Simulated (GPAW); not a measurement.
# Y L₃-edge XANES of Y on a Zr site in ZrB2, part 2 of 3

What would an atomic-resolution core-loss or X-ray measurement see at and around this defect? System: Y on a Zr site in ZrB2.

GPAW 26.7.0; X-ray absorption from dipole matrix elements to empty bands, plane-wave PAW PBE.

So far. Step 3 (The field without a hole): The mesh shows no gap, so the system is treated as a metal and the core electron is put at the Fermi level (neutral cell).

## (5) Spectrum with XCH, Y atom 1

The holes are 6.3 Å apart. In GPAW the data set carries the hole's charge, so charge=0 means a charged cell and charge=-1 a neutral one. The excited electron is kept in the cell, where it fills the lowest empty states and screens the hole. After the field has converged, empty bands are computed with the density fixed and the dipole matrix elements are summed.

The absorber has 12 B at 2.57 Å (12-fold; the defect atom itself).

Contents of xas.py:

```python
import numpy as np
from ase import Atoms
from ase.parallel import parprint, paropen
from gpaw import GPAW, PW, FermiDirac, Mixer, MixerDif, setup_paths
from gpaw.test import gen
setup_paths.insert(0, '.')
gen('Y', name='fch2p', xcname='PBE', corehole=(2, 1, 1), write_xml=True)
from gpaw.mpi import world
world.barrier()

atoms = Atoms('YZr7B16',
    cell=[[6.34, 0, 0],
     [-3.17, 5.49060106, 0],
     [0, 0, 7.066]],
    scaled_positions=[[0, 0, 0],
     [0, 0, 0.5],
     [0, 0.5, 0],
     [0.5, 0, 0],
     [0, 0.5, 0.5],
     [0.5, 0, 0.5],
     [0.5, 0.5, 0],
     [0.5, 0.5, 0.5],
     [0.3357879, 0.1678939, 0.2535435],
     [0.3357879, 0.1678939, 0.7464565],
     [0.3333333, 0.6666667, 0.2517342],
     [0.832106, 0.167894, 0.2535435],
     [0.3333333, 0.6666667, 0.7482658],
     [0.832106, 0.167894, 0.7464565],
     [0.8321061, 0.6642121, 0.2535435],
     [0.8321061, 0.6642121, 0.7464565],
     [0.1678939, 0.3357879, 0.2535435],
     [0.1678939, 0.3357879, 0.7464565],
     [0.167894, 0.832106, 0.2535435],
     [0.6666667, 0.3333333, 0.2517342],
     [0.167894, 0.832106, 0.7464565],
     [0.6666667, 0.3333333, 0.7482658],
     [0.6642121, 0.8321061, 0.2535435],
     [0.6642121, 0.8321061, 0.7464565]],
    magmoms=[0.5, 0.0, 0.0, 0.0, 0.0, 0.0, 0.0, 0.0, 0.0, 0.0, 0.0, 0.0, 0.0, 0.0, 0.0, 0.0, 0.0, 0.0, 0.0, 0.0, 0.0, 0.0, 0.0, 0.0],
    pbc=True)
atoms.calc = calc = GPAW(legacy_gpaw=True, mode=PW(400), xc='PBE', setups={0: 'fch2p'},
    kpts={'size': (4, 4, 3), 'gamma': True}, occupations=FermiDirac(0.1),
    charge=-1, mixer=MixerDif(0.05, 8, 50), maxiter=150,
    convergence={'density': 0.0001}, txt='scf.txt')
energy = atoms.get_potential_energy() + calc.get_reference_energy()
ef = calc.get_fermi_level()
out = dict(energy=energy, fermi=ef, forces=atoms.get_forces().tolist(), magmoms=atoms.get_magnetic_moments().tolist())
parprint(f'all-electron energy {energy:.4f} eV, Fermi level {ef:.4f} eV')
ev = np.array([[calc.get_eigenvalues(k, s) for k in range(len(calc.get_ibz_k_points()))] for s in range(calc.get_number_of_spins())])
out['homo'], out['lumo'], out['counts'] = ev[ev < ef].max(), ev[ev > ef].min(), sorted(set((ev < ef).sum((0, 2)).tolist()))
out['filled'] = (ev[:, 0] < ef).sum(1).tolist()

from ase.units import Ha
from gpaw.xas import dipole_matrix_elements
nb = int(calc.get_number_of_electrons() / 2) + 156
top, nb = nb, nb + 8 + nb // 12
nscf = calc.fixed_density(kpts={'size': (5, 5, 4), 'gamma': True}, nbands=nb,
    convergence={'bands': top, 'eigenstates': 1e-5}, maxiter=60, txt='nscf.txt')
cell = atoms.cell.array
ops = [cell.T @ U.T @ np.linalg.inv(cell.T) for U in nscf.wfs.kd.symmetry.op_scc]
E = np.arange(-6, 28, 0.1)
fwhm = np.interp(E, [4, 25], [1.5, 3.5])
Y, X, zero, highest = 0, 0, 1e9, 1e9
for spin in range(nscf.get_number_of_spins()):
    wfs = nscf.wfs
    A = dipole_matrix_elements(wfs.setups[0])
    eps = np.zeros((wfs.kd.nibzkpts, nb))
    d = np.zeros((3, A.shape[1], wfs.kd.nibzkpts, nb), complex)
    for kpt in wfs.kpt_u:
        if kpt.s == spin and 0 in kpt.P_ani:
            eps[kpt.k] = kpt.eps_n * Ha
            d[:, :, kpt.k] = (kpt.weight * wfs.nspins / 2) ** 0.5 * np.inner(A, kpt.P_ani[0])
    world.sum(eps)
    world.sum(d)
    T = np.einsum('amkn,bmkn->abkn', d, d.conj()).real
    T = sum(np.einsum('ai,ijkn,bj->abkn', R, T, R) for R in ops) / len(ops)
    empty = eps > ef
    zero, highest = min(zero, eps[empty].min()), min(highest, eps[:, top - 1].min())
    lines = [(eps, T, empty)] if spin == 0 else lines + [(eps, T, empty)]
for eps, T, empty in lines:
    f = np.einsum('aakn->akn', T).reshape(3, -1)
    x = eps.ravel() - zero
    w = np.interp(x, E, fwhm) / 2.35482
    g = np.exp(-0.5 * ((E[:, None] - x) / w) ** 2) / (w * (2 * np.pi) ** 0.5)
    Y = Y + (f * empty.ravel()) @ g.T
    X = X + (f * ~empty.ravel()) @ g.T
out.update(E=E.round(2).tolist(), xas=Y.tolist(), xes=X.tolist(), zero=zero, valid=highest - zero, nk=len(eps), nb=nb)
for i in range(0, len(E), 10):
    parprint(f'{E[i]:7.2f}', *(f'{v:10.3e}' for v in Y[:, i]))
import json
with paropen('out.json', 'w') as f:
    json.dump(out, f)
```

On the command line:

```sh
OMP_NUM_THREADS=1 mpirun -n 4 gpaw python xas.py
```

Numbers of over 12 decimals in the logs are rounded to 6 here.

Output:

```text
Input parameters:
  charge: -1
  convergence: {density: 0.0001}
  kpts: {gamma: True,
         size: (4, 4, 3)}
  maxiter: 150
  mixer: {backend: pulay,
          beta: 0.05,
          method: difference,
          nmaxold: 8,
          weight: 50}
  mode: {ecut: 400.0,
         name: pw}
  occupations: {fixmagmom: False,
                name: fermi-dirac,
                width: 0.1}
  setups: {0: fch2p}
  xc: PBE

Initialize ...

[... PAW data sets ...]

Reference energy: -785952.149009  # eV

Spin-polarized calculation.
Initial magnetic moment: 0.500000

[... convergence settings ...]
Symmetries present (total): 8
  [... symmetry matrices ...]

48 k-points: 4 x 4 x 3 Monkhorst-Pack grid + [1/8,1/8,0.000000]
14 k-points in the irreducible part of the Brillouin zone
       k-points in crystal coordinates                weights
   0:     0.00000000    0.00000000    0.00000000          1/48
   1:     0.00000000    0.00000000    0.33333333          2/48
   2:     0.25000000   -0.25000000    0.00000000          2/48
   3:     0.25000000   -0.25000000    0.33333333          4/48
   4:     0.25000000    0.00000000    0.00000000          4/48
   5:     0.25000000    0.00000000    0.33333333          8/48
   6:     0.25000000    0.25000000    0.00000000          2/48
   7:     0.25000000    0.25000000    0.33333333          4/48
   8:     0.50000000    0.00000000    0.00000000          2/48
   9:     0.50000000    0.00000000    0.33333333          4/48
          ...
  13:     0.50000000    0.50000000    0.33333333          2/48

Wave functions: Plane wave expansion
  Cutoff energy: 400.000 eV
  Number of coefficients (min, max): 4445, 4517
  Pulay-stress correction: 0.000000 eV/Ang^3 (de/decut=0.000000)
  Using FFTW library
  Wavefunction extrapolation:
    Improved wavefunction reuse through dual PAW basis

Occupation numbers: Fermi-Dirac:
  width: 0.1000  # eV

Eigensolver
   Davidson(niter=2)

Densities:
  Coarse grid: 30*30*35 grid
  Fine grid: 60*60*70 grid
  Total Charge: 0.000000

Density mixing:
  Method: difference
  Backend: pulay
  Linear mixing parameter: 0.05
  old densities: 8
  Width of damping distribution: 1.1
  Damping of long wavelength oscillations: 50

[... Hamiltonian set-up ...]
Number of atoms: 24
Number of atomic orbitals: 168
Number of bands in calculation: 91
Number of valence electrons: 144
Bands to converge: occupied

... initialized

Initializing position-dependent things.

Density initialized from atomic densities
Creating initial wave functions:
  91 bands from LCAO basis set

          B  B   B   B
            B       B
               B       B
         Zr     Zr
          BZrB   B ZrB
            B       B
               B       B
         Zr     Zr
           Y       Zr

Atomic positions and initial magnetic moments

Positions:
   0 Y      0.000000    0.000000    0.000000    ( 0.0000,  0.0000,  0.5000)
   1 Zr     0.000000    0.000000    3.533000    ( 0.0000,  0.0000,  0.0000)
   2 Zr    -1.585000    2.745301    0.000000    ( 0.0000,  0.0000,  0.0000)
   3 Zr     3.170000    0.000000    0.000000    ( 0.0000,  0.0000,  0.0000)
   4 Zr    -1.585000    2.745301    3.533000    ( 0.0000,  0.0000,  0.0000)
   5 Zr     3.170000    0.000000    3.533000    ( 0.0000,  0.0000,  0.0000)
   6 Zr     1.585000    2.745301    0.000000    ( 0.0000,  0.0000,  0.0000)
[...]
21 B      3.170000    1.830200    5.287246    ( 0.0000,  0.0000,  0.0000)
  22 B      1.573328    4.568763    1.791538    ( 0.0000,  0.0000,  0.0000)
  23 B      1.573328    4.568763    5.274462    ( 0.0000,  0.0000,  0.0000)

Unit cell:
           periodic     x           y           z      points  spacing
  1. axis:    yes    6.340000    0.000000    0.000000    30     0.1830
  2. axis:    yes   -3.170000    5.490601    0.000000    30     0.1830
[...]
3 Zr ( 0.000000,  0.000000,  0.000833)
   4 Zr ( 0.000000,  0.000000,  0.000614)
   5 Zr ( 0.000000,  0.000000,  0.000614)
   6 Zr ( 0.000000,  0.000000,  0.000833)
   7 Zr ( 0.000000,  0.000000,  0.000614)
   8 B  ( 0.000000,  0.000000,  0.000197)
   9 B  ( 0.000000,  0.000000,  0.000197)
  10 B  ( 0.000000,  0.000000,  0.000034)
  11 B  ( 0.000000,  0.000000,  0.000197)
  12 B  ( 0.000000,  0.000000,  0.000034)
  13 B  ( 0.000000,  0.000000,  0.000197)
  14 B  ( 0.000000,  0.000000,  0.000197)
[...]
21 B  ( 0.000000,  0.000000,  0.000034)
  22 B  ( 0.000000,  0.000000,  0.000197)
  23 B  ( 0.000000,  0.000000,  0.000197)

Energy contributions relative to reference atoms: (reference = -785952.149009)

Kinetic:       +161.142092
Potential:     -151.411748
External:        +0.000000
XC:            -212.154465
Entropy (-ST):   -0.073220
Local:           +1.231075
SIC:             +0.000000
--------------------------
Free energy:   -201.266266
Extrapolated:  -201.229656

Spin contamination: 0.017423 electrons
Showing only first 2 kpts
                      Up                     Down
 Kpt  Band  Eigenvalues  Occupancy  Eigenvalues  Occupancy
  0    70     10.98409    0.99997     10.98496    0.99997
  0    71     12.27521    0.07040     12.26970    0.07409
  0    72     12.27521    0.07040     12.26970    0.07409
  0    73     12.72048    0.00088     12.71146    0.00096

  1    70     11.18325    0.99976     11.17839    0.99977
  1    71     12.70851    0.00099     12.70291    0.00105
  1    72     12.70851    0.00099     12.70292    0.00105
  1    73     12.84706    0.00025     12.84125    0.00026

Fermi level: 12.01715

No gap
No difference between direct/indirect transitions

Forces in eV/Ang:
  0 Y     0.00000    0.00000    0.00000
  1 Zr    0.00000    0.00000    0.00000
  2 Zr    0.00000    0.00000    0.00000
  3 Zr    0.00000    0.00000    0.00000
  4 Zr   -0.00000    0.00000    0.00000
  5 Zr    0.00000    0.00000    0.00000
  6 Zr    0.00000    0.00000    0.00000
[...]
21 B    -0.00001    0.00000    0.07906
 22 B     0.22296    0.12872   -0.25461
 23 B     0.22296    0.12872    0.25461
Scalar-relativistic atomic PBE calculation for Y (Yttrium, Z=39)
Core hole in 2p state (2p occupation: 5.0)
750 radial gridpoints.
|------------------------------------------------|
|------------------------------------------------|
[... the atom generator's iteration count ...]

Energy contributions:
-------------------------
Kinetic:    +3395.106663
XC:          -105.409055
Potential:  -6596.597051
-------------------------
Total:      -3306.899443

state      eigenvalue         ekin         rmax
-----------------------------------------------
1s^2.0 :  -624.964237   787.822176        0.025
2s^2.0 :   -88.207631   160.127938        0.140
2p^5.0 :   -79.302866   154.800139        0.112
3s^2.0 :   -14.861469    41.697367        0.415
3p^6.0 :   -11.865762    38.672036        0.407
3d^10.0:    -6.893863    34.276892        0.348
4s^2.0 :    -2.317272     8.859436        1.091
4p^6.0 :    -1.535347     7.146531        1.185
4d^1.0 :    -0.458758     3.595861        1.521
5s^2.0 :    -0.401212     1.407973        2.957
5p^0.0 :    -0.258444     0.960266        3.552
-----------------------------------------------
(units: Bohr and Hartree)

Generating PAW setup
Kinetic energy of the core from tauc = 3384.474848
Cutoffs:
rc(s)=2.510
rc(p)=2.490
rc(d)=2.430
rc(vbar)=2.450
rc(comp)=2.410
rc(nct)=2.510

Kinetic energy of the core states: 3328.096797
Charge: 1.0
Core electrons: 27.0
Valence electrons: 11.0
Pseudo-core charge: 0.001443
Shape function alpha=1.722
Pseudo-electron charge 6.513155
state    eigenvalue         norm
--------------------------------
4s(2) :    -2.317272     0.579607
5s(2) :    -0.401212     0.964251
4p(6) :    -1.535347     0.449424
5p(0) :    -0.258444     0.959254
4d(1) :    -0.458758     0.727451
*d    :     0.541242
--------------------------------

Diagonalizing with gridspacing h=0.050

state   all-electron     PAW
-------------------------------
4s:      -2.317272    -2.317731
4p:      -1.535347    -1.536016
4d:      -0.458758    -0.459275
*f:                   -0.037818
-------------------------------
all-electron energy -786153.3787 eV, Fermi level 12.0171 eV
  -6.00  6.534e-26  6.534e-26  3.109e-26
  -5.00  5.343e-20  5.343e-20  2.643e-20
  -4.00  3.757e-15  3.757e-15  1.962e-15
  -3.00  2.318e-11  2.318e-11  1.330e-11
  -2.00  1.346e-08  1.346e-08  9.240e-09
  -1.00  9.075e-07  9.075e-07  8.114e-07
  -0.00  1.081e-05  1.081e-05  1.155e-05
[...]
25.00  2.370e-05  2.370e-05  1.912e-05
  26.00  2.498e-05  2.498e-05  2.047e-05
  27.00  2.559e-05  2.559e-05  2.462e-05
[key lines of the parts left out:]
Converged after 21 iterations.
Dipole moment: (-0.000000, -0.000000, -0.000000) |e|*Ang
```

Wall time 14 min (4 MPI ranks of Arm Neoverse V1, shared host); peak memory 0.91 GiB; 54 min of CPU time.

The Y L₃ spectrum, Y atom 1, excited-electron core hole (neutral cell) (energy from the lowest empty level; intensity scaled to a mean of 1 over the first 20 eV):

```
E (eV)  isotropic  ε ∥ x  ε ∥ z
  -2.0       0.00   0.00   0.00
  -0.5       0.09   0.09   0.09
   1.0       0.89   0.86   0.93
   2.5       1.72   1.67   1.82
   4.0       2.71   2.75   2.61
   5.5       2.03   1.99   2.10
   7.0       1.43   1.42   1.47
   8.5       0.94   0.99   0.84
  10.0       0.78   0.74   0.86
  11.5       0.64   0.61   0.71
  13.0       0.41   0.44   0.36
  14.5       0.33   0.37   0.26
  16.0       0.36   0.39   0.31
  17.5       0.45   0.46   0.43
  19.0       0.48   0.48   0.48
  20.5       0.47   0.48   0.44
  22.0       0.47   0.48   0.44
  23.5       0.50   0.52   0.46
  25.0       0.53   0.57   0.46
  26.5       0.58   0.61   0.53
```

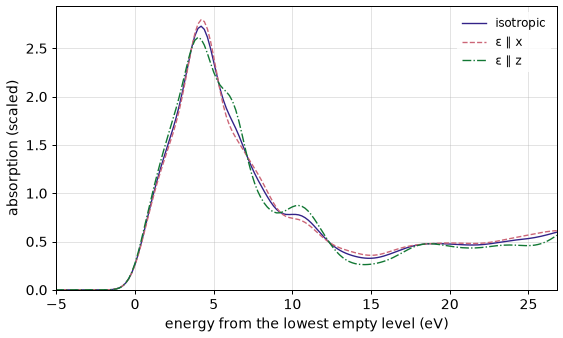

The Y L₃ edge, Y atom 1, excited-electron core hole (neutral cell): main maxima at 4.2 eV.

Main maxima below 26 eV (height): 4.2 eV (2.73). At an L edge the dipole rule selects empty d (and weakly s) states on the absorber, and the strong line at the onset measures the empty part of its d band.

The energy difference (zero at 2091 eV) isn't read as a photon energy: for so heavy an absorber the terms left out (core spin–orbit splitting, the hole's spin, the functional's error) amount to tens of eV or more.

## (6) Cell without a hole, the energy reference

The absorbing element, whose data set is made anew, changes for the next run, so it gets a reference energy of its own.

Contents of scf.py:

```python
import numpy as np
from ase import Atoms
from ase.parallel import parprint, paropen
from gpaw import GPAW, PW, FermiDirac, Mixer, MixerDif, setup_paths
from gpaw.test import gen
setup_paths.insert(0, '.')
gen('B', name='nch1s', xcname='PBE', corehole=(1, 0, 0), write_xml=True)
from gpaw.mpi import world
world.barrier()

atoms = Atoms('YZr7B16',
    cell=[[6.34, 0, 0],
     [-3.17, 5.49060106, 0],
     [0, 0, 7.066]],
    scaled_positions=[[0, 0, 0],
     [0, 0, 0.5],
     [0, 0.5, 0],
     [0.5, 0, 0],
     [0, 0.5, 0.5],
     [0.5, 0, 0.5],
     [0.5, 0.5, 0],
     [0.5, 0.5, 0.5],
     [0.3357879, 0.1678939, 0.2535435],
     [0.3357879, 0.1678939, 0.7464565],
     [0.3333333, 0.6666667, 0.2517342],
     [0.832106, 0.167894, 0.2535435],
     [0.3333333, 0.6666667, 0.7482658],
     [0.832106, 0.167894, 0.7464565],
     [0.8321061, 0.6642121, 0.2535435],
     [0.8321061, 0.6642121, 0.7464565],
     [0.1678939, 0.3357879, 0.2535435],
     [0.1678939, 0.3357879, 0.7464565],
     [0.167894, 0.832106, 0.2535435],
     [0.6666667, 0.3333333, 0.2517342],
     [0.167894, 0.832106, 0.7464565],
     [0.6666667, 0.3333333, 0.7482658],
     [0.6642121, 0.8321061, 0.2535435],
     [0.6642121, 0.8321061, 0.7464565]],
    magmoms=[0.5, 0.0, 0.0, 0.0, 0.0, 0.0, 0.0, 0.0, 0.0, 0.0, 0.0, 0.0, 0.0, 0.0, 0.0, 0.0, 0.0, 0.0, 0.0, 0.0, 0.0, 0.0, 0.0, 0.0],
    pbc=True)
atoms.calc = calc = GPAW(legacy_gpaw=True, mode=PW(400), xc='PBE', setups={11: 'nch1s'},
    kpts={'size': (4, 4, 3), 'gamma': True}, occupations=FermiDirac(0.1),
    charge=0, mixer=MixerDif(0.05, 8, 50), maxiter=150,
    convergence={'density': 0.0001}, txt='scf.txt')
energy = atoms.get_potential_energy() + calc.get_reference_energy()
ef = calc.get_fermi_level()
out = dict(energy=energy, fermi=ef, forces=atoms.get_forces().tolist(), magmoms=atoms.get_magnetic_moments().tolist())
parprint(f'all-electron energy {energy:.4f} eV, Fermi level {ef:.4f} eV')
ev = np.array([[calc.get_eigenvalues(k, s) for k in range(len(calc.get_ibz_k_points()))] for s in range(calc.get_number_of_spins())])
out['homo'], out['lumo'], out['counts'] = ev[ev < ef].max(), ev[ev > ef].min(), sorted(set((ev < ef).sum((0, 2)).tolist()))
out['filled'] = (ev[:, 0] < ef).sum(1).tolist()
import json
with paropen('out.json', 'w') as f:
    json.dump(out, f)
```

On the command line:

```sh
OMP_NUM_THREADS=1 mpirun -n 4 gpaw python scf.py
```

Output:

```text
Input parameters:
  convergence: {density: 0.0001}
  kpts: {gamma: True,
         size: (4, 4, 3)}
  maxiter: 150
  mixer: {backend: pulay,
          beta: 0.05,
          method: difference,
          nmaxold: 8,
          weight: 50}
  mode: {ecut: 400.0,
         name: pw}
  occupations: {fixmagmom: False,
                name: fermi-dirac,
                width: 0.1}
  setups: {11: nch1s}
  xc: PBE

Initialize ...

[...]
2s(2) :    -0.347030     1.005232
*s    :     0.652970
2p(1) :    -0.132526     0.982729
*p    :     0.867474
*d    :     0.000000
--------------------------------

Diagonalizing with gridspacing h=0.050

state   all-electron     PAW
-------------------------------
2s:      -0.347030    -0.347449
2p:      -0.132526    -0.132867
*d:                    0.040435
*f:                    0.071313
-------------------------------
all-electron energy -788244.5467 eV, Fermi level 11.4951 eV
[key lines of the parts left out:]
Converged after 23 iterations.
Dipole moment: (0.000000, -0.000000, -0.000000) |e|*Ang
Free energy:   -186.356732
Fermi level: 11.49506
```

Run time: 4.2 min. Hardware: 4 MPI ranks; peak memory 0.53 GiB.

Reference energy: -788244.547 eV with the cores included.

(Continued in part 3 of 3.)

[Banner, clock and machine lines of the logs are left out without a mark of their own.]

[Logs are printed without paths, hosts, clocks, repeated set-up lines and the standing remarks that a program may print on its own settings, such as how far it seeks lower states.]

[Hosts, paths, dates, database ids (printed as entryN), source tags and the programs' standing remarks are cut or masked in the printed files.]

[Lists of maxima count a maximum above −3 eV only where it reaches 4 % of the highest in the window and stands out from its surroundings by 2 % of it (1.5 % where it reaches 55 %); shoulders and weaker maxima are passed over, and of the rest the first, up to two pre-edge ones and the few strongest are named.]
